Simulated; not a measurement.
## Single-point calculation of NiSi2

NiSi2 (3 atoms in the cell), computed with DFT, PBE, plane waves, PAW, no spin polarisation.

The structure derives from a Materials Project entry. Figures and captions count atoms from 1; the log counts them from 0 in places.

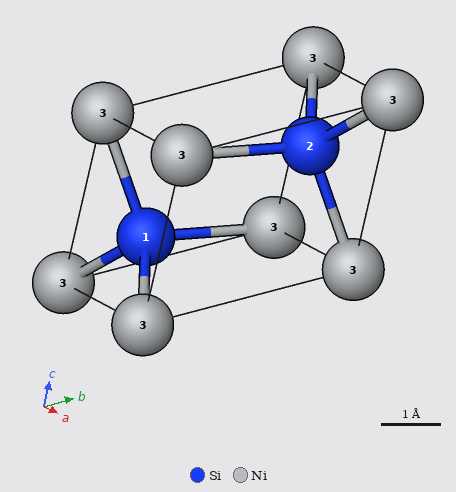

Figure 1. The input geometry (ball-and-stick view of the reduced cell, seen slightly off an axis; atoms are numbered from 1 in the order of the input). Near neighbours in the crystal (not all of them lie inside the picture): Si has 4 Ni at 2.35 to 2.36 Å; Ni has 8 Si at 2.35 to 2.36 Å.

## Input
```yaml
crystal:
  lattice:
    - [3.8679379366, 1.4167e-06, -0.0043568336]
    - [-1.9339677414, 3.3497332217, 0.0043568336]
    - [-1.9374926415, 1.1186118981, 3.1348862052]
  atoms:
    - { symbol: Si, position: [0.2504091705, 0.7495908295, 0.7519089102] }
    - { symbol: Si, position: [0.7495908295, 0.2504091705, 0.2480910898] }
    - { symbol: Ni, position: [0.0, 0.0, 0.0] }
basis:
  ecutwfc: "18.4 Ry"
  ecutrho_ratio: 12
kpoints:
  mp_grid: { grid: [9, 9, 11] }
hamiltonian:
  xc: pbe
scf:
  occupations: { method: gaussian, width: 0.1 }
output:
  forces: true
  eigenvalues: true
  stress: true
```

Run on 4 threads of Arm Neoverse V1, 24 GiB of memory available, shared host.

Launched with:
```bash
dft run input.yaml --threads 4 --pin off --max-ram 8192MiB --backend cpu --events-out ev --progress --plain --runs-dir out
```

## What the program printed
```
Warning: basis.ecutwfc = 250.34475346308957 eV is below the records' recommended 420 eV, and the density's cutoff is lower with it unless basis.ecutrho_ratio is high enough to keep the records' density cutoff: compare with a run at a higher cutoff
Engine: dft, aarch64-unknown-linux-gnu
Pseudopotentials: kind: paw
Pseudopotential: Si, paw, valence charge 4, recommended cutoff 420 eV (normal), Si.paw
Pseudopotential: Ni, paw, valence charge 18, recommended cutoff 420 eV (normal), Ni.paw
Functional definition: PBE
  parameter kappa = 0.804
  parameter beta = 0.06672455060314922
  exchange = pbe_x(kappa = kappa, mu = beta*pi^2/3)
  correlation = pbe_c(beta = beta)
Crystal: 3 atoms, lattice volume = 40.580 Å³
Basis set: ecut = 250.34475346308957 eV, 339 PW (Γ), exchange–correlation on 72×72×72 points (8 copies of the dense FFT grid, shifted against one another)
Bands: 17, of which v1, the nominal top of the filled ones, is band 13 counted from 1 (12 counted from 0)
Symmetry: 4 space group operations
Space group: C2/m (ITA 12), of the structure as read, at distance tolerance 3.4e-5 Å
k-points: 250 of 891
Non-local potential: Si, projectors of the file, l = 0: 2, l = 1: 2, l = 2: 2
Non-local potential: Ni, projectors of the file, l = 0: 3, l = 1: 2, l = 2: 3, l = 3: 1
PAW form: soft (Blöchl's): semilocal exchange-correlation on the pseudo side does not see the compensation charge
PAW one-centre angular grid: Si, 110 points (default); XC on 64 Gauss nodes
PAW one-centre angular grid: Ni, 590 points (default); XC on 64 Gauss nodes
Initial density: superposition of atomic densities (neutral atoms: chi_scale 0, normalization atom), corrected by the library's trained network
Initial wavefunctions: pseudopotential atomic-orbital guess
Functional: x = pbe(κ = 0.804, μ = 0.2195149727645171), c = pbe(β = 0.06672455060314922)
SCF iter   1: F=—  HF=-7110.012798 eV  |F-HF|=—  |Δ(HF+E_count)|=         —  Δρ=4.10e-2  dr2=2.99e-1  ethr=1.77e-3  ⟨swp⟩=5.0  Hψ=20915  notcnv=0
preconditioner: auto → Kerker (q_TF=auto, 2.533 Å⁻¹)  [metal: Δε(μ)=0.017 eV  Ē_g=7.985 eV  σ=0.100 eV  W_gap=0.10  n_scr=14 (ndim 8)  ℏωp=24.7 eV  f_vac=0.000  D(μ)=0.91/eV (n_scr^D=8)]
SCF iter   2: F=—  HF=-7109.838056 eV  |F-HF|=—  |Δ(HF+E_count)|=   1.75e-1  Δρ=1.25e-2  dr2=4.96e-2  ethr=1.15e-3  ⟨swp⟩=2.5  Hψ=9653  notcnv=0  defer=9
SCF iter   3: F=—  HF=-7109.817998 eV  |F-HF|=—  |Δ(HF+E_count)|=   2.01e-2  Δρ=1.21e-2  dr2=4.62e-2  ethr=1.91e-4  ⟨swp⟩=2.7  Hψ=7124  notcnv=0  defer=9
SCF iter   4: F=—  HF=-7109.810968 eV  |F-HF|=—  |Δ(HF+E_count)|=   7.03e-3  Δρ=9.90e-4  dr2=1.51e-4  ethr=1.78e-4  ⟨swp⟩=1.1  Hψ=4269  notcnv=0  defer=9
SCF iter   5: F=—  HF=-7109.811034 eV  |F-HF|=—  |Δ(HF+E_count)|=   6.56e-5  Δρ=1.69e-4  dr2=1.31e-5  ethr=5.80e-7  ⟨swp⟩=2.3  Hψ=6354  notcnv=0  defer=9
SCF iter   6: F=—  HF=-7109.811037 eV  |F-HF|=—  |Δ(HF+E_count)|=   3.22e-6  Δρ=7.41e-5  dr2=2.02e-6  ethr=5.03e-8  ⟨swp⟩=2.3  Hψ=6369  notcnv=0  defer=9
SCF iter   7: F=—  HF=-7109.811037 eV  |F-HF|=—  |Δ(HF+E_count)|=   4.14e-7  Δρ=1.41e-5  dr2=1.16e-7  ethr=7.77e-9  ⟨swp⟩=2.6  Hψ=6456  notcnv=0  defer=9
SCF iter   8: F=-7109.811037 eV  HF=-7109.811037 eV  |F-HF|=7.23e-9  |Δ(HF+E_count)|=   8.97e-8  Δρ=7.09e-6  dr2=1.94e-8  ethr=3.85e-10  ⟨swp⟩=4.6  Hψ=15453  notcnv=0
SCF 1 converged in 8 iterations: F = -7109.811037 eV  dr2 = 1.94e-8
  greatest PAW one-centre occupation: 1.010 electrons in one spin orbital (limit 2), on the Ni atom at site 2 (counted from 0), in its partial waves of l = 1
```

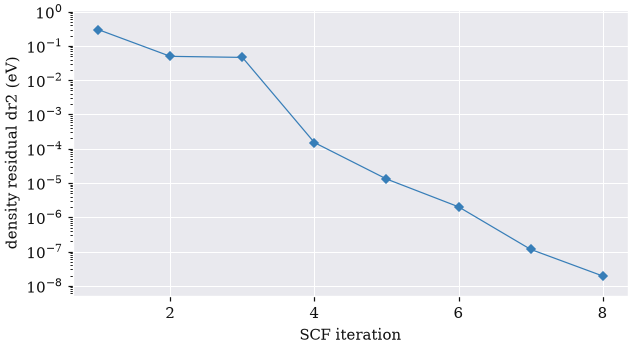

Figure 2. Convergence of the self-consistent field: density residual dr2 against the SCF iteration. The residual falls at every step.

```
SCF converged after 8 iterations
Free energy (F): -7109.811037 eV
Harris-Foulkes:  -7109.811037 eV  (|F-HF|=7.23e-9)
Internal energy: -7109.805824 eV  (E = F + TS)
E sigma→0 (E₀):  -7109.808430 eV
Entropy (-TS):   -0.005214 eV (-1.738 meV/atom)
Fermi energy:    12.701436 eV
--- Per-component energies (eV) ---
  E_band       = -356.475986
  E_kinetic    = 376.708811
  E_local      = -4968.087444  (includes V_loc(G=0)·N_el)
  E_nonlocal   = 704.866651
  E_hartree    = 2157.216989
  E_xc         = -198.798879
  E_vxc        = -207.779554  (∫ρ·V_xc dr)
  E_paw        = -2676.539357  (= ΣΔE_a)
  E_vpaw       = -576.607384  (= ΣTr[D̂ρ^β])
  E_aug_tail   = 0.000072  (compensation charges beyond the density's cutoff)
  E_ewald      = -2505.172667
  E_smearing   = -0.005214  (= −TS)
  E_closure    = 0.000000  (closes the sum)
  Σ components = -7109.811037   (vs F -7109.811037, Δ=0.00e0)
--- Forces (eV/Å), atoms counted from 1 ---
  atom   1  Si    -0.00851932     0.00491863     0.00681785
  atom   2  Si     0.00851932    -0.00491863    -0.00681785
  atom   3  Ni     0.00000000     0.00000000     0.00000000
  max |Σ_I F_I| component: 0.00e0 eV/Å
--- Stress (GPa, compression-positive) ---
        1.546866       0.100116       0.014931
        0.100116       1.662470      -0.008620
        0.014931      -0.008621       2.782267
  P = ⅓ Tr σ = 1.9972 GPa (19.972 kbar)
--- Band table (eV; the first three rows and the last of 250) ---
  k-point 0: bands = ["-92.1877", "-52.3724", "-52.3635", "-52.3613", "-0.8347", "7.8079", "7.8160", "7.8392", "9.5091", "9.5098", "12.2264", "14.3355", "14.3603", "14.4242", "15.1649", "15.1797", "15.3283"]
  k-point 1: bands = ["-92.1880", "-52.3889", "-52.3672", "-52.3659", "-0.7133", "7.5723", "7.8346", "7.8476", "9.4568", "9.4709", "12.1545", "13.4385", "13.8654", "13.8886", "15.6097", "15.6207", "16.4496"]
  k-point 2: bands = ["-92.1915", "-52.4323", "-52.4024", "-52.4000", "-0.3517", "6.8382", "7.9134", "7.9193", "9.3170", "9.3180", "11.2301", "13.1694", "13.1850", "13.3471", "15.5089", "15.5279", "16.5035"]
  k-point 249: bands = ["-92.1904", "-52.4233", "-52.4044", "-52.4028", "2.1596", "5.5392", "6.2500", "8.1218", "8.2001", "9.4096", "9.5578", "9.8506", "10.0665", "12.4225", "14.5941", "18.9322", "19.7588"]
```

## Results in brief

| quantity | value |
| --- | --- |
| outcome | converged |
| space group (tolerance 0.01 Å) | R-3m (166) |
| electrons treated | 26 |
| free energy | −7109.8110 eV |
| Fermi energy | 12.701 eV |
| gap on the k-point mesh | none (metallic) |
| pressure | 2.00 GPa |
| largest force (length of the vector) | 0.012 eV/Å |
| wall time | 1.6 s (CPU time 5.9 s) |
| peak memory | 0.4 GiB |

## Notes

Settings chosen away from the usual ones: basis.ecutrho_ratio set to 12; basis.ecutwfc set to 18.4 Ry (from 420). These settings are looser than, or depart from, a standard set-up, so the numbers are not reference values for this system. The program warns: the cutoff is below the recommended one. The run has no spin polarisation, so a magnetic state may lie lower.
